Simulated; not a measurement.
## Sn_i (4-fold void) (+3) in a 72-atom cell of SnO2 (P4_2/mnm)

Wanted: the geometry of Sn_i (4-fold void) at charge +3 in SnO2 (P4_2/mnm), and the states that it brings. We take a cell of 72 host atoms with 1 Sn put in.

Calculated with an electronic-structure code; plane-wave PAW DFT, PBEsol; relaxation and single points of a defect supercell at fixed charge in a uniform background.

### Step 1. Set-up

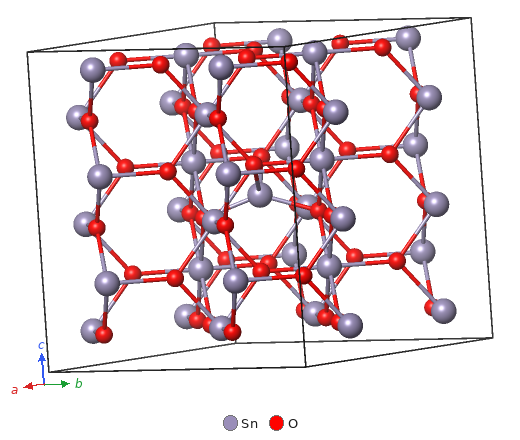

The starting structure, seen slightly off an axis (tin purple, oxygen red). Some periodic images of atoms are drawn too.

The cell holds 73 atoms: 25 Sn and 48 O. Its edges and angles: a = 9.537 Å, b = 9.538 Å, c = 9.634 Å, α = 90.0°, β = 90.0°, γ = 90.0°. It derives from SnO2 (space group P4_2/mnm). Nearest the centre at fractional (0.250, 0.000, 0.727): Sn73 at 0.00 Å, O15 at 1.82 Å, O36 at 1.82 Å, O35 at 2.01 Å, O16 at 2.01 Å, Sn14 at 2.45 Å, Sn50 at 2.45 Å, Sn31 at 2.60 Å. The cell carries charge +3.

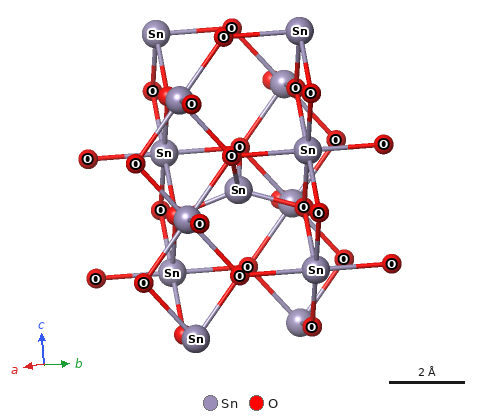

The atoms within 5 Å of the centre.

As a file:

```xyz
73
Lattice="9.5366 0.0000 0.0000 0.0000 9.5379 0.0000 0.0000 0.0000 9.6341" Properties=species:S:1:pos:R:3 pbc="T T T"
Sn    2.3841    2.3845    1.6057
Sn    0.0000    0.0000    0.0000
O     1.4603    1.4609    0.0000
O     3.8444    0.9235    1.6057
O     0.9239    3.8454    1.6057
O     3.3080    3.3080    0.0000
Sn    2.3841    2.3845    4.8171
Sn    0.0000    0.0000    3.2114
O     1.4603    1.4609    3.2114
O     3.8444    0.9235    4.8171
O     0.9239    3.8454    4.8171
O     3.3080    3.3080    3.2114
Sn    2.3841    2.3845    8.0284
Sn    0.0000    0.0000    6.4228
O     1.4603    1.4609    6.4228
O     3.8444    0.9235    8.0284
O     0.9239    3.8454    8.0284
O     3.3080    3.3080    6.4228
Sn    2.3841    7.1534    1.6057
Sn    0.0000    4.7689    0.0000
O     1.4603    6.2299    0.0000
O     3.8444    5.6925    1.6057
O     0.9239    8.6143    1.6057
O     3.3080    8.0770    0.0000
Sn    2.3841    7.1534    4.8171
Sn    0.0000    4.7689    3.2114
O     1.4603    6.2299    3.2114
O     3.8444    5.6925    4.8171
O     0.9239    8.6143    4.8171
O     3.3080    8.0770    3.2114
Sn    2.3841    7.1534    8.0284
Sn    0.0000    4.7689    6.4228
O     1.4603    6.2299    6.4228
O     3.8444    5.6925    8.0284
O     0.9239    8.6143    8.0284
O     3.3080    8.0770    6.4228
Sn    7.1524    2.3845    1.6057
Sn    4.7683    0.0000    0.0000
O     6.2286    1.4609    0.0000
O     8.6127    0.9235    1.6057
O     5.6921    3.8454    1.6057
O     8.0763    3.3080    0.0000
Sn    7.1524    2.3845    4.8171
Sn    4.7683    0.0000    3.2114
O     6.2286    1.4609    3.2114
O     8.6127    0.9235    4.8171
O     5.6921    3.8454    4.8171
O     8.0763    3.3080    3.2114
Sn    7.1524    2.3845    8.0284
Sn    4.7683    0.0000    6.4228
O     6.2286    1.4609    6.4228
O     8.6127    0.9235    8.0284
O     5.6921    3.8454    8.0284
O     8.0763    3.3080    6.4228
Sn    7.1524    7.1534    1.6057
Sn    4.7683    4.7689    0.0000
O     6.2286    6.2299    0.0000
O     8.6127    5.6925    1.6057
O     5.6921    8.6143    1.6057
O     8.0763    8.0770    0.0000
Sn    7.1524    7.1534    4.8171
Sn    4.7683    4.7689    3.2114
O     6.2286    6.2299    3.2114
O     8.6127    5.6925    4.8171
O     5.6921    8.6143    4.8171
O     8.0763    8.0770    3.2114
Sn    7.1524    7.1534    8.0284
Sn    4.7683    4.7689    6.4228
O     6.2286    6.2299    6.4228
O     8.6127    5.6925    8.0284
O     5.6921    8.6143    8.0284
O     8.0763    8.0770    6.4228
Sn    2.3841    0.0000    7.0045
```

Known beforehand: the electronic dielectric constant, (4.60, 4.60, 4.91), and the static one, (13.48, 13.48, 10.41), from a response run on this crystal (DFPT, PBEsol) at that run's own cell.

The cell's shortest repeat is 9.5 Å.

Spin is on, and the cell's moment is fixed at 1 μB.

### Step 2. Relaxing the atoms, PBEsol

Random displacements of about 0.05 Å break the site symmetry at the start, so that the relaxation can reach a distorted minimum if there is one. Forces are taken at one point at (¼, ¼, ¼). The cell holds 3 electrons fewer than the neutral one, with a uniform background that keeps it neutral on the whole. The electron count is odd, so at least one spin is unpaired; this run locks the moment at 1 μB.

Contents of qp3_M1.relax/input.yaml:

```yaml
crystal:
  lattice:
    - [4.76829321, 0.0, 0.0]
    - [0.0, 4.76893569, 0.0]
    - [0.0, 0.0, 3.21137958]
  atoms:
    - { symbol: Sn, position: [0.5, 0.5, 0.5] }
    - { symbol: Sn, position: [0.0, 0.0, 0.0] }
    - { symbol: O, position: [0.3062512, 0.30634092, 0.0] }
    - { symbol: O, position: [0.8062512, 0.19365908, 0.5] }
    - { symbol: O, position: [0.1937488, 0.80634092, 0.5] }
    - { symbol: O, position: [0.6937488, 0.69365908, 0.0] }
  supercell: [2, 2, 3]
  defects: [{ interstitial: { symbol: Sn, position: [0.25, 0.0, 0.727055] } }]
total_charge: 3
basis:
  ecutwfc: 420
  xc_grid: 2
hamiltonian:
  xc: pbesol
  pseudopotentials: { kind: paw, paw: { folder: soft_1 }, xc_functional: pbe }
kpoints:
  mp_grid: { grid: [1, 1, 1], shift: [0.25, 0.25, 0.25] }
magnetization:
  spin_polarized: true
  initial_magnetization: 1
  spin_locking: { lock_magnetization: hard }
scf:
  occupations: { method: fixed }
  max_iter: 60
output:
  forces: true
  charged_corrections: { epsilon: [4.6, 4.6, 4.91], static_epsilon: [13.48, 13.48, 10.41] }
relax:
  f_tol: 0.02
  max_steps: 80
  random_displacement: { amplitude: 0.05, seed: 3764 }
checkpoint:
  write: "../qp3_M1.relax.run"
  compress: false
  write_wavefunctions: true
  write_every: 100000
```

The run is started by

```bash
dft run input.yaml --threads 4 --pin off --max-ram 15073MiB --backend cpu --events-out ev --progress --plain --runs-dir out
```

Numbers of over 12 decimals in the logs are rounded to 6 here.

Output:

```text
[... repeated set-up lines and file paths are left out, and long positions are rounded to six places ...]
Engine: dft, aarch64-unknown-linux-gnu
Pseudopotentials: kind: paw
Pseudopotential: Sn, paw, valence charge 14, recommended cutoff 420 eV (normal), soft_1/Sn.paw
Pseudopotential: O, paw, valence charge 6, recommended cutoff 420 eV (normal), soft_1/O.paw
Functional definition: PBEsol
  exchange = pbesol_x
  correlation = pbesol_c
Crystal: 73 atoms, lattice volume = 876.309 Å³
Basis set: ecut = 420 eV, 17113 PW (Γ), exchange–correlation on 128×128×144 points (8 copies of the dense FFT grid, shifted against one another)
Bands: 391, of which v1, the nominal top of the filled ones, is band 318 counted from 1 (317 counted from 0)
Symmetry: 1 space group operations
k-points: 1
Non-local potential: Sn, projectors of the file, l = 0: 2, l = 1: 2, l = 2: 2, l = 3: 1
Non-local potential: O, projectors of the file, l = 0: 2, l = 1: 2, l = 2: 1
PAW form: soft (Blöchl's): semilocal exchange-correlation on the pseudo side does not see the compensation charge
PAW frozen core: Sn, regenerated for the run's functional, and the local potential with it (the file was generated under x = pbe(κ = 0.804, μ = 0.219515), c = pbe(β = 0.066725))
PAW frozen core: O, regenerated for the run's functional, and the local potential with it (the file was generated under x = pbe(κ = 0.804, μ = 0.219515), c = pbe(β = 0.066725))
PAW one-centre angular grid: Sn, 590 points (default); XC on 64 Gauss nodes
PAW one-centre angular grid: O, 110 points (default); XC on 64 Gauss nodes
Initial density: superposition of atomic densities (chi_scale 0.1, normalization cell, long waves kept (reshape's long-wave potential 0.44 eV rms))
Starting moments: Σ|m| = 1 μB on 73 of 73 sites
Initial wavefunctions: pseudopotential atomic-orbital guess
Functional: x = pbesol(κ = 0.804, μ = 0.123457), c = pbesol(β = 0.046)
SCF iter   1: F=—  HF=-175698.949494 eV  |F-HF|=—  |Δ(HF+E_count)|=         —  Δρ=3.82e-2 (↑3.78e-2 ↓3.82e-2)  dr2=3.84e1  dr2_m=8.68e-2  M=1.000 μB ∫|m|=1.025 μB  β_m=0.30  ethr=3.10e-3  ⟨swp⟩=5.0  Hψ=2564  notcnv=0  defer=142
preconditioner: auto → Resta (q_TF=auto, 2.586 Å⁻¹)  ε∞=3.5  [insulator: Δε(μ)=0.681 eV  Ē_g=19.964 eV  n_scr=250 (ndim 8)  ℏωp=31.6 eV  f_vac=0.000  ε∞_Penn≈3.5]
spin=Collinear: Resta preconditioning applied to the charge; magnetization (m = ρ↑ − ρ↓) channel mixes plain (no charge-response kernel on spin).
SCF iter   2: F=—  HF=-175692.211015 eV  |F-HF|=—  |Δ(HF+E_count)|=    6.74e0  Δρ=2.50e-2 (↑2.46e-2 ↓2.50e-2)  dr2=1.52e1  dr2_m=4.38e-2  M=1.000 μB ∫|m|=1.025 μB  β_m=0.53  ethr=3.10e-3  ⟨swp⟩=3.0  Hψ=1489  notcnv=0  defer=141
SCF iter   3: F=—  HF=-175688.375298 eV  |F-HF|=—  |Δ(HF+E_count)|=    3.84e0  Δρ=6.27e-3 (↑6.04e-3 ↓6.27e-3)  dr2=1.06e0  dr2_m=2.34e-3  M=1.000 μB ∫|m|=1.037 μB  β_m=0.61  ethr=2.39e-3  ⟨swp⟩=2.0  Hψ=1279  notcnv=0  defer=141
SCF iter   4: F=—  HF=-175688.245015 eV  |F-HF|=—  |Δ(HF+E_count)|=   1.30e-1  Δρ=1.74e-3 (↑1.74e-3 ↓1.70e-3)  dr2=8.22e-2  dr2_m=1.49e-4  M=1.000 μB ∫|m|=1.048 μB  β_m=0.66  ethr=1.68e-4  ⟨swp⟩=3.0  Hψ=1211  notcnv=0  defer=143
SCF iter   5: F=—  HF=-175688.266905 eV  |F-HF|=—  |Δ(HF+E_count)|=   2.19e-2  Δρ=8.90e-4 (↑8.89e-4 ↓8.90e-4)  dr2=2.26e-2  dr2_m=2.09e-5  M=1.000 μB ∫|m|=1.048 μB  β_m=0.63  ethr=1.30e-5  ⟨swp⟩=3.0  Hψ=1280  notcnv=0  defer=143
SCF iter   6: F=—  HF=-175688.268559 eV  |F-HF|=—  |Δ(HF+E_count)|=   1.65e-3  Δρ=3.18e-4 (↑3.09e-4 ↓3.18e-4)  dr2=2.71e-3  dr2_m=3.36e-6  M=1.000 μB ∫|m|=1.049 μB  β_m=0.76  ethr=3.56e-6  ⟨swp⟩=3.0  Hψ=1378  notcnv=0  defer=143
SCF iter   7: F=—  HF=-175688.271672 eV  |F-HF|=—  |Δ(HF+E_count)|=   3.11e-3  Δρ=1.58e-4 (↑1.58e-4 ↓1.53e-4)  dr2=7.04e-4  dr2_m=7.37e-7  M=1.000 μB ∫|m|=1.048 μB  β_m=0.65  ethr=4.26e-7  ⟨swp⟩=2.0  Hψ=1095  notcnv=0  defer=143
SCF iter   8: F=—  HF=-175688.271623 eV  |F-HF|=—  |Δ(HF+E_count)|=   4.88e-5  Δρ=3.26e-5 (↑3.24e-5 ↓3.26e-5)  dr2=3.03e-5  dr2_m=5.94e-8  M=1.000 μB ∫|m|=1.048 μB  β_m=0.75  ethr=1.11e-7  ⟨swp⟩=2.0  Hψ=1022  notcnv=0  defer=143
SCF iter   9: F=-175688.271646 eV  HF=-175688.271649 eV  |F-HF|=3.21e-6  |Δ(HF+E_count)|=   2.66e-5  Δρ=1.72e-5 (↑1.72e-5 ↓1.72e-5)  dr2=9.05e-6  dr2_m=5.44e-9  M=1.000 μB ∫|m|=1.048 μB  ethr=1.57e-9  ⟨swp⟩=4.0  Hψ=2244  notcnv=0
SCF 1 converged in 9 iterations: F = -175688.271646 eV  dr2 = 9.05e-6
  greatest PAW one-centre occupation: 0.997 electrons in one spin orbital (limit 2), on the Sn atom at site 12 (counted from 0), in its partial waves of l = 2
relax step   1: F+E_penalty+E_count = -175688.27164626 eV  Δ(F+E_penalty+E_count) = +0.000e0 eV  max|allowed force component| = 1.169e1 eV/Å  Δτ_max = 0.0000 Å  (9 SCF iters, dr2 threshold 1.00e-5 eV, accepted)
[... the SCF cycles and remarks between the steps are left out from here to the last step ...]
relax step   2: F+E_penalty+E_count = -175695.75656703 eV  Δ(F+E_penalty+E_count) = -7.485e0 eV  max|allowed force component| = 4.093e0 eV/Å  Δτ_max = 0.1948 Å  (7 SCF iters, dr2 threshold 1.00e-4 eV, accepted)
relax step   3: F+E_penalty+E_count = -175698.30472161 eV  Δ(F+E_penalty+E_count) = -2.548e0 eV  max|allowed force component| = 6.866e-1 eV/Å  Δτ_max = 0.1956 Å  (7 SCF iters, dr2 threshold 1.00e-4 eV, accepted)
relax step   4: F+E_penalty+E_count = -175698.89144203 eV  Δ(F+E_penalty+E_count) = -5.867e-1 eV  max|allowed force component| = 1.031e0 eV/Å  Δτ_max = 0.2000 Å  (7 SCF iters, dr2 threshold 2.95e-5 eV, accepted)
relax step   5: F+E_penalty+E_count = -175699.16503622 eV  Δ(F+E_penalty+E_count) = -2.736e-1 eV  max|allowed force component| = 4.935e-1 eV/Å  Δτ_max = 0.2000 Å  (6 SCF iters, dr2 threshold 6.65e-5 eV, accepted)
relax step   6: F+E_penalty+E_count = -175699.21547818 eV  Δ(F+E_penalty+E_count) = -5.044e-2 eV  max|allowed force component| = 2.107e-2 eV/Å  Δτ_max = 0.1143 Å  (6 SCF iters, dr2 threshold 5.57e-5 eV, accepted)
relax step   7: F+E_penalty+E_count = -175699.21548816 eV  Δ(F+E_penalty+E_count) = -9.978e-6 eV  max|allowed force component| = 2.104e-2 eV/Å  Δτ_max = 0.0000 Å  (5 SCF iters, accepted)
SCF iter   1: F=—  HF=-175699.214866 eV  |F-HF|=—  |Δ(HF+E_count)|=         —  Δρ=3.54e-4 (↑3.53e-4 ↓3.54e-4)  dr2=1.39e-3  dr2_m=9.66e-7  M=1.000 μB ∫|m|=1.037 μB  β_m=0.30  ethr=4.76e-6  ⟨swp⟩=5.0  Hψ=1499  notcnv=0  defer=143
SCF iter   2: F=—  HF=-175699.214733 eV  |F-HF|=—  |Δ(HF+E_count)|=   1.33e-4  Δρ=2.48e-4 (↑2.48e-4 ↓2.48e-4)  dr2=7.18e-4  dr2_m=5.19e-7  M=1.000 μB ∫|m|=1.037 μB  β_m=0.65  ethr=2.19e-7  ⟨swp⟩=2.0  Hψ=852  notcnv=0  defer=143
SCF iter   3: F=—  HF=-175699.214619 eV  |F-HF|=—  |Δ(HF+E_count)|=   1.14e-4  Δρ=3.57e-5 (↑3.57e-5 ↓3.55e-5)  dr2=3.62e-5  dr2_m=8.25e-9  M=1.000 μB ∫|m|=1.037 μB  β_m=0.71  ethr=1.13e-7  ⟨swp⟩=2.0  Hψ=1162  notcnv=0  defer=139
SCF iter   4: F=—  HF=-175699.215979 eV  |F-HF|=—  |Δ(HF+E_count)|=   1.36e-3  Δρ=2.06e-5 (↑2.03e-5 ↓2.06e-5)  dr2=1.29e-5  dr2_m=2.25e-9  M=1.000 μB ∫|m|=1.037 μB  β_m=0.70  ethr=5.70e-9  ⟨swp⟩=2.0  Hψ=1278  notcnv=0  defer=139
SCF iter   5: F=—  HF=-175699.215978 eV  |F-HF|=—  |Δ(HF+E_count)|=   1.27e-6  Δρ=5.75e-6 (↑5.60e-6 ↓5.75e-6)  dr2=1.18e-6  dr2_m=5.61e-10  M=1.000 μB ∫|m|=1.037 μB  β_m=0.69  ethr=2.03e-9  ⟨swp⟩=2.0  Hψ=1278  notcnv=0  defer=139
SCF iter   6: F=—  HF=-175699.215978 eV  |F-HF|=—  |Δ(HF+E_count)|=   2.59e-8  Δρ=2.98e-6 (↑2.89e-6 ↓2.98e-6)  dr2=2.90e-7  dr2_m=1.37e-10  M=1.000 μB ∫|m|=1.037 μB  β_m=0.71  ethr=1.86e-10  ⟨swp⟩=2.0  Hψ=1026  notcnv=0  defer=139
SCF iter   7: F=-175699.215978 eV  HF=-175699.215978 eV  |F-HF|=7.01e-9  |Δ(HF+E_count)|=   1.86e-8  Δρ=1.43e-6 (↑1.43e-6 ↓1.42e-6)  dr2=5.91e-8  dr2_m=3.53e-11  M=1.000 μB ∫|m|=1.037 μB  ethr=1.57e-11  ⟨swp⟩=4.0  Hψ=2246  notcnv=0
SCF 8 converged in 7 iterations: F = -175699.215978 eV  dr2 = 5.91e-8
relax step   8: F+E_penalty+E_count = -175699.21597760 eV  Δ(F+E_penalty+E_count) = -4.894e-4 eV  max|allowed force component| = 7.667e-3 eV/Å  Δτ_max = 0.0063 Å  (7 SCF iters, accepted)
NSCF: frozen V_eff on 1 k-points
the band table was solved once a step of the walk had ended and its energy, with any forces and stress, was formed, with the checks that follow a solve (3375 applications of the Hamiltonian). They found nothing against the state; [...]
SCF converged after 7 iterations
Stability checked in part: among states of this total moment the steps that led to this state did not find it unstable. No probe was made; neither looks for a lower state of another moment (fixed_total_moment; see scf.lower_state_search)
Magnetization: 1.0000 μB (318.0000 up, 317.0000 down)
Absolute magnetization: 1.0240 μB (∫|ρ↑−ρ↓|, with the PAW one-centre terms)
Spin contamination: 0.0001 ħ² per cell (⟨S²⟩ above its minimum at these occupations)
Per-site moments (μB) at R_I (Å): [(0.00568653, 0.846991), (0.00742052, 0.847717), (0.011432, 0.849949), [... 70 left out ...]
Free energy (F): -175699.215978 eV
Harris-Foulkes:  -175699.215978 eV  (|F-HF|=7.01e-9)
Internal energy: -175699.215978 eV  (E = F + TS)
E sigma→0 (E₀):  -175699.215978 eV
Fermi energy:    11.390203 (↑ 11.390203, ↓ 9.410213) eV
--- Per-component energies (eV) ---
  E_band       = -1450.707540
  E_kinetic    = 12334.036311
  E_local      = -38795.338068  (includes V_loc(G=0)·N_el)
  E_nonlocal   = 6212.997219
  E_hartree    = 17716.563630
  E_xc         = -6468.980425
  E_vxc        = -6320.477755  (∫ρ·V_xc dr)
  E_paw        = -115043.243684  (= ΣΔE_a)
  E_vpaw       = -10315.099538  (= ΣTr[D̂ρ^β])
  E_aug_tail   = 0.046122  (compensation charges beyond the density's cutoff)
  E_ewald      = -51664.111891
  E_core_change = 8.814808  (= ΣΔE_core)
  E_smearing   = -0.000000  (= −TS)
  E_closure    = -0.000000  (closes the sum)
  E_deformation_potential = 54.072526  (in the stress; not in F)
  Σ components = -175699.215978   (vs F -175699.215978, Δ=0.00e0)
--- Forces (eV/Å), atoms counted from 1 ---
  atom   1  Sn     0.00025839    -0.00006403     0.00074549
  atom   2  Sn     0.00130579    -0.00065010     0.00017848
  [... 10 atoms left out ...]
  atom  13  Sn     0.00126591    -0.00183812    -0.00114304
  atom  14  Sn     0.00766742     0.00496288     0.00322880
  atom  15  O      0.00104915     0.00134016    -0.00037477
  atom  16  O      0.00041462     0.00020506     0.00091338
  [... 12 atoms left out ...]
  atom  29  O     -0.00015947    -0.00188131     0.00131572
  [... 1 atom left out ...]
  atom  31  Sn    -0.00163446     0.00249399    -0.00087260
  [... 3 atoms left out ...]
  atom  35  O     -0.00074921    -0.00236076     0.00162111
  atom  36  O      0.00013850     0.00035063     0.00211034
  [... 13 atoms left out ...]
  atom  50  Sn    -0.00732340    -0.00408119     0.00209555
  [... 22 atoms left out ...]
  atom  73  Sn     0.00064146    -0.00079861    -0.00175354
  max |Σ_I F_I| component: 2.23e-5 eV/Å
--- Charged-cell corrections in eV (Makov–Payne, q = +3.000 e, ε = [13.480, 13.480, 10.410]) ---
  F (periodic)     = -175699.215978  (uncorrected; the corrections below are reported, never added to it)
  E_corr1          = +1.543112  (monopole, q²α_M/2ε̄L, of the cell on which ε is isotropic)
  F Makov-Payne    = -175697.672866  (F + E_corr1; no measured alignment; for a localised charge, not one spread in a band: unchecked)
  no potential alignment in this run, which stands beside a crystal: run the host's input off dft write-host-input, and read the two finished runs by dft place-levels (neither reads a slab, a wire or a sheet, whose cell leaves a vacuum)
--- Band table (eV) ---
  k-point 0 ↑: bands = ["-12.0984", "-11.7274", "-11.5704", "-11.5213", [... 383 left out ...] "20.1828", "20.2311", "20.2680", "20.3629"]
  k-point 0 ↓: bands = ["-12.0862", "-11.7191", "-11.5585", "-11.5099", [... 383 left out ...] "20.2054", "20.2507", "20.2906", "20.3838"]
--- Relaxed structure (8 steps of the walk, 8 accepted, 0 SCFs on fresh bases) ---
  F+E_penalty+E_count = -175699.21597760 eV   max|allowed force component| = 7.667e-3 eV/Å
  atoms:
    - { symbol: Sn, position: [0.248270, 0.247553, 0.167722] }
    - { symbol: Sn, position: [0.005127, 0.001634, 0.002431] }
    [... 10 atoms left out ...]
    - { symbol: Sn, position: [0.254156, 0.271786, 0.840782] }
    - { symbol: Sn, position: [-0.047302, 0.011565, 0.667766] }
    - { symbol: O, position: [0.135927, 0.173147, 0.667462] }
    - { symbol: O, position: [0.392268, 0.084622, 0.813670] }
    [... 12 atoms left out ...]
    - { symbol: O, position: [0.108832, 0.914680, 0.521862] }
    [... 1 atom left out ...]
    - { symbol: Sn, position: [0.247050, 0.727582, 0.840805] }
    [... 3 atoms left out ...]
    - { symbol: O, position: [0.109024, 0.914811, 0.813752] }
    - { symbol: O, position: [0.365136, 0.826114, 0.668077] }
    [... 13 atoms left out ...]
    - { symbol: Sn, position: [0.548413, -0.012297, 0.667827] }
    [... 22 atoms left out ...]
    - { symbol: Sn, position: [0.250556, -0.000352, 0.667787] }
```

Run time: 4.1 min. Hardware: 4 threads of Arm Neoverse V2, shared host; peak memory 3.7 GiB.

The steps of the relaxation:

| step | energy less that of the first step (eV) | largest force component (eV/Å) |
| --- | --- | --- |
| 1 | 0.0000 | 11.6949 |
| 2 | -7.4849 | 4.0926 |
| 3 | -10.0331 | 0.6866 |
| 4 | -10.6198 | 1.0314 |
| 5 | -10.8934 | 0.4935 |
| 6 | -10.9438 | 0.0211 |
| 7 | -10.9438 | 0.0210 |
| 8 | -10.9443 | 0.0077 |

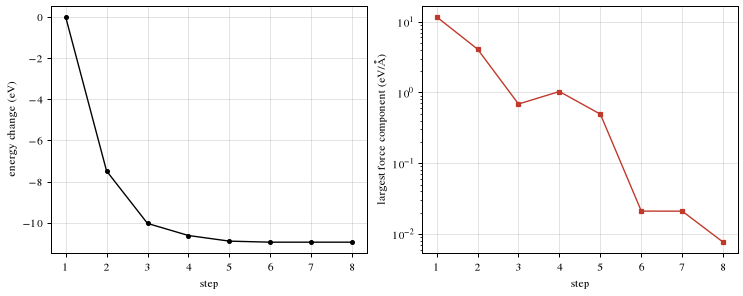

Energy and largest force along the relaxation.

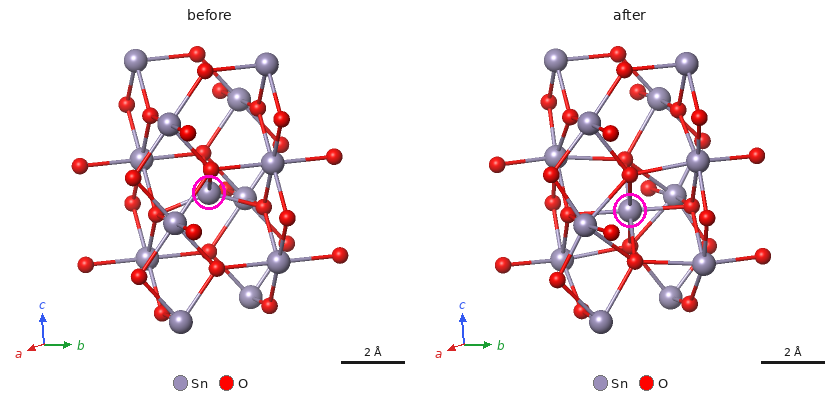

Before and after: the atoms that start within 5 Å of the centre. Sn73, which moves most, is ringed if it is among them.

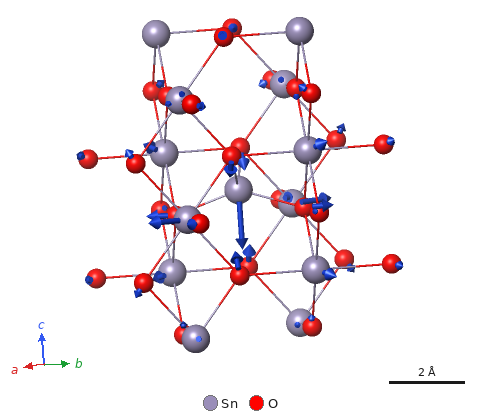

Displacements in the relaxation from the typed sites near the centre, exaggerated, the mean shift taken out; the longest in the cell stands for 0.57 Å.

The atoms that moved most (Å, from the sites as typed, ahead of the random displacement, the mean shift of all atoms taken out):

| atom | dx | dy | dz | length |
| --- | --- | --- | --- | --- |
| Sn73 | 0.000 | 0.000 | -0.574 | 0.574 |
| Sn50 | 0.457 | -0.114 | 0.008 | 0.471 |
| Sn14 | -0.456 | 0.114 | 0.008 | 0.470 |
| O10 | -0.110 | -0.114 | 0.207 | 0.261 |
| O29 | 0.109 | 0.113 | 0.208 | 0.261 |
| O36 | 0.169 | -0.194 | 0.011 | 0.258 |
| O15 | -0.169 | 0.194 | 0.005 | 0.257 |
| O35 | 0.111 | 0.114 | -0.191 | 0.249 |

The largest force component ends at 0.0077 eV/Å, within the tolerance of 0.02 eV/Å. The energy fell by 10.94 eV, counted from the randomly displaced start.

Neighbours of Sn73 at the end:

| atom | distance (Å) |
| --- | --- |
| O15 | 1.983 |
| O36 | 1.983 |
| O35 | 2.110 |
| O10 | 2.111 |
| O16 | 2.112 |
| O29 | 2.112 |
| Sn14 | 2.843 |
| Sn50 | 2.843 |

[end of part 1 of 2]

[Logs are printed without paths, hosts, clocks, repeated set-up lines and the standing remarks that a program may print on its own settings, such as how far it seeks lower states.]

[Hosts, paths, dates, database ids (printed as entryN), source tags and the programs' standing remarks are cut or masked in the printed files.]

[A defect's name tells the site on which it was built; relaxed atoms can leave that site.]

[For some hosts the program warned that the k-mesh of the response run may be too coarse for force constants and the static dielectric constant; such warnings are not shown here.]
